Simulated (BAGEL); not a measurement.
**C5H6 (SMILES C#CC1CC1) at HF/def2-SVP (density fitting with cc-pvqz-jkfit)**

What is the energy change on altering one bond length of C5H6 at HF/def2-SVP (density fitting with cc-pvqz-jkfit)? 

The results are computed with BAGEL 1.2.2.

1 further run of the same task is left out (set aside as unsound or not needed). Runs told in other sessions of the task aren't counted.

**The experiment to reproduce.**

From NIST CCCBDB, for the gas: dipole moment 0.89 D.

How close the calculation comes is told below.

## (1) The molecule

C5H6: 11 atoms, total charge 0, spin state singlet. As SMILES, `C#CC1CC1`. Geometry: relaxed at PBE0-D4/def2-TZVP.

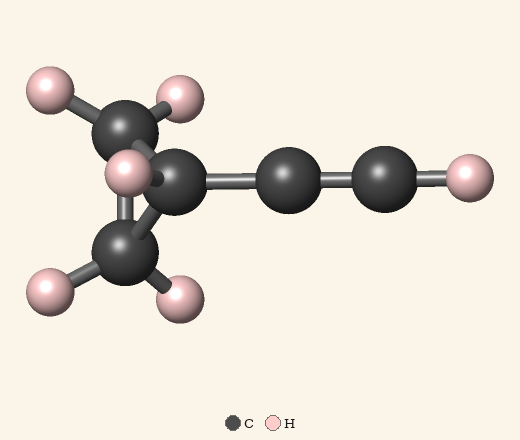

The structure, seen from a chosen angle (carbon dark grey, hydrogen pink).

## (2) The energy at HF/def2-SVP (density fitting with cc-pvqz-jkfit)

calc.json reads:

```json
{ "bagel" : [

{
  "title" : "molecule",
  "basis" : "svp",
  "df_basis" : "cc-pvqz-jkfit",
  "angstrom" : true,
  "geometry" : [
    { "atom" : "C", "xyz" : [      -0.880050,       2.330670,       0.192200 ] },
    { "atom" : "C", "xyz" : [      -0.254180,       1.307990,       0.273320 ] },
    { "atom" : "C", "xyz" : [       0.486500,       0.087680,       0.365950 ] },
    { "atom" : "C", "xyz" : [      -0.242610,      -1.233110,       0.349850 ] },
    { "atom" : "C", "xyz" : [       0.570800,      -0.827780,      -0.830320 ] },
    { "atom" : "H", "xyz" : [      -1.432660,       3.237020,       0.121880 ] },
    { "atom" : "H", "xyz" : [       1.369910,       0.139390,       0.993060 ] },
    { "atom" : "H", "xyz" : [       0.137270,      -2.012830,       0.997560 ] },
    { "atom" : "H", "xyz" : [      -1.320260,      -1.192890,       0.263260 ] },
    { "atom" : "H", "xyz" : [       1.516390,      -1.325460,      -1.003400 ] },
    { "atom" : "H", "xyz" : [       0.048890,      -0.510660,      -1.723360 ] }
  ]
},

{
  "title" : "hf"
},

{
  "title" : "print",
  "file" : "orbitals.molden",
  "orbitals" : true
}

]}
```

The run is started by

```sh
$ BAGEL_NUM_THREADS=1 BAGEL calc.json > calc.out
```

The log of the run:

```text
* using 1 threads per process

  ===============================================================
  ===============================================================

  *** Geometry ***

  { "atom" : "C", "xyz" : [     -1.663053,      4.404328,      0.363205 ] },
  { "atom" : "C", "xyz" : [     -0.480331,      2.471743,      0.516500 ] },
  { "atom" : "C", "xyz" : [      0.919352,      0.165691,      0.691545 ] },
  { "atom" : "C", "xyz" : [     -0.458466,     -2.330240,      0.661121 ] },
  { "atom" : "C", "xyz" : [      1.078656,     -1.564277,     -1.569077 ] },
  { "atom" : "H", "xyz" : [     -2.707335,      6.117081,      0.230320 ] },
  { "atom" : "H", "xyz" : [      2.588755,      0.263409,      1.876611 ] },
  { "atom" : "H", "xyz" : [      0.259403,     -3.803697,      1.885115 ] },
  { "atom" : "H", "xyz" : [     -2.494930,     -2.254235,      0.497489 ] },
  { "atom" : "H", "xyz" : [      2.865562,     -2.504756,     -1.896151 ] },
  { "atom" : "H", "xyz" : [      0.092389,     -0.965008,     -3.256678 ] },

  Number of auxiliary basis functions:      836

  Since a DF basis is specified, we compute 2- and 3-index integrals:
    o Being stored without compression. Storage requirement is 0.067 GB

  Number of basis functions:      100
  Number of electrons      :       36

    * METHOD: MOLECULE                             0.88

  *** RHF ***

  === Nuclear Repulsion ===
   148.0693349678

      * DIIS with orbital gradients will be used.

  === RHF iteration (svp) ===
      0       -192.44735403          0.01334968           0.15
      1       -192.57651208          0.00528899           0.15
      2       -192.59115576          0.00150668           0.15
      3       -192.59254594          0.00044940           0.16
      4       -192.59267661          0.00012678           0.15
      5       -192.59268630          0.00003242           0.15
      6       -192.59268741          0.00001456           0.15
      7       -192.59268787          0.00000575           0.17
      8       -192.59268798          0.00000241           0.16
      9       -192.59268800          0.00000086           0.17
     10       -192.59268800          0.00000017           0.17
     11       -192.59268800          0.00000007           0.15
     12       -192.59268800          0.00000002           0.15
     13       -192.59268800          0.00000001           0.16
    * SCF iteration converged.

    * Permanent dipole moment:
           (   -0.097794,     0.319019,     0.041963) a.u.

    * METHOD: HF                                   2.51

    * METHOD: PRINT                                0.03

  ===============================================================
```

Run time: 3.6 s. Hardware: 1 thread of Arm Neoverse V1, shared host; peak memory 0.21 GiB.

## (3) The distorted shape

job.json reads:

```json
{ "bagel" : [

{
  "title" : "molecule",
  "basis" : "svp",
  "df_basis" : "cc-pvqz-jkfit",
  "angstrom" : true,
  "geometry" : [
    { "atom" : "C", "xyz" : [      -1.472590,       3.306911,       0.118097 ] },
    { "atom" : "C", "xyz" : [      -0.846720,       2.284231,       0.199217 ] },
    { "atom" : "C", "xyz" : [       0.486500,       0.087680,       0.365950 ] },
    { "atom" : "C", "xyz" : [      -0.242610,      -1.233110,       0.349850 ] },
    { "atom" : "C", "xyz" : [       0.570800,      -0.827780,      -0.830320 ] },
    { "atom" : "H", "xyz" : [      -2.025200,       4.213261,       0.047777 ] },
    { "atom" : "H", "xyz" : [       1.369910,       0.139390,       0.993060 ] },
    { "atom" : "H", "xyz" : [       0.137270,      -2.012830,       0.997560 ] },
    { "atom" : "H", "xyz" : [      -1.320260,      -1.192890,       0.263260 ] },
    { "atom" : "H", "xyz" : [       1.516390,      -1.325460,      -1.003400 ] },
    { "atom" : "H", "xyz" : [       0.048890,      -0.510660,      -1.723360 ] }
  ]
},

{ "title" : "hf" },

{ "title" : "print", "file" : "orbitals.molden", "orbitals" : true }

]}
```

The run is started by

```sh
$ BAGEL_NUM_THREADS=1 BAGEL job.json > job.out
```

The log of the run:

```text
* using 1 threads per process

  ===============================================================
  ===============================================================

  *** Geometry ***

  { "atom" : "C", "xyz" : [     -2.782792,      6.249156,      0.223171 ] },
  { "atom" : "C", "xyz" : [     -1.600069,      4.316571,      0.376466 ] },
  { "atom" : "C", "xyz" : [      0.919352,      0.165691,      0.691545 ] },
  { "atom" : "C", "xyz" : [     -0.458466,     -2.330240,      0.661121 ] },
  { "atom" : "C", "xyz" : [      1.078656,     -1.564277,     -1.569077 ] },
  { "atom" : "H", "xyz" : [     -3.827073,      7.961909,      0.090285 ] },
  { "atom" : "H", "xyz" : [      2.588755,      0.263409,      1.876611 ] },
  { "atom" : "H", "xyz" : [      0.259403,     -3.803697,      1.885115 ] },
  { "atom" : "H", "xyz" : [     -2.494930,     -2.254235,      0.497489 ] },
  { "atom" : "H", "xyz" : [      2.865562,     -2.504756,     -1.896151 ] },
  { "atom" : "H", "xyz" : [      0.092389,     -0.965008,     -3.256678 ] },

  Number of auxiliary basis functions:      836

  Since a DF basis is specified, we compute 2- and 3-index integrals:
    o Being stored without compression. Storage requirement is 0.067 GB

  Number of basis functions:      100
  Number of electrons      :       36

    * METHOD: MOLECULE                             0.88

  *** RHF ***

  === Nuclear Repulsion ===
   130.2812654056

      * DIIS with orbital gradients will be used.

  === RHF iteration (svp) ===
      0       -192.20771029          0.01406220           0.16
      1       -192.36105598          0.00672410           0.16
      2       -192.38926223          0.00183420           0.15
      3       -192.39250519          0.00085485           0.16
      4       -192.39298868          0.00018148           0.16
      5       -192.39301985          0.00009830           0.15
      6       -192.39302851          0.00003322           0.15
      7       -192.39302990          0.00000737           0.17
      8       -192.39302995          0.00000305           0.15
      9       -192.39302996          0.00000157           0.15
     10       -192.39302997          0.00000079           0.15
     11       -192.39302997          0.00000027           0.16
     12       -192.39302997          0.00000018           0.16
     13       -192.39302997          0.00000008           0.16
     14       -192.39302997          0.00000003           0.16
     15       -192.39302997          0.00000002           0.17
     16       -192.39302997          0.00000001           0.16
    * SCF iteration converged.

    * Permanent dipole moment:
           (   -0.757867,     1.796985,     0.093397) a.u.

    * METHOD: HF                                   2.99

    * METHOD: PRINT                                0.03

  ===============================================================
```

It took 4.2 s on 1 thread of Arm Neoverse V1, shared host; peak memory 0.21 GiB.

## (4) Results

At HF/def2-SVP (density fitting with cc-pvqz-jkfit):

```
                                                         quantity          value
                                        first shape: total energy  -192.59269 Eh
                                       first shape: dipole moment         0.85 D
                                         first shape: HOMO energy       -9.82 eV
                                         first shape: LUMO energy        4.69 eV
                                       first shape: HOMO–LUMO gap       14.51 eV
                                    distorted shape: total energy  -192.39303 Eh
                                   distorted shape: dipole moment         4.96 D
                                     distorted shape: HOMO energy       -9.75 eV
                                     distorted shape: LUMO energy        0.59 eV
                                   distorted shape: HOMO–LUMO gap       10.34 eV
energy change with the C2–C3 bond stretched from 1.431 to 2.575 Å       5.433 eV
```

In words: One bond (distorted shape) is far stretched, which a spin-restricted single reference describes badly; a broken-symmetry solution may lie lower. With the C2–C3 bond stretched from 1.431 to 2.575 Å the energy rises by 5.43 eV (125 kcal/mol). The first shape isn't relaxed at this level, so the change isn't measured from a minimum. A restricted reference can't describe the breaking bond well at this length. Experiment gives 0.89 D for the dipole moment (NIST CCCBDB), so the computed value is 0.04 D (4 %) too low.
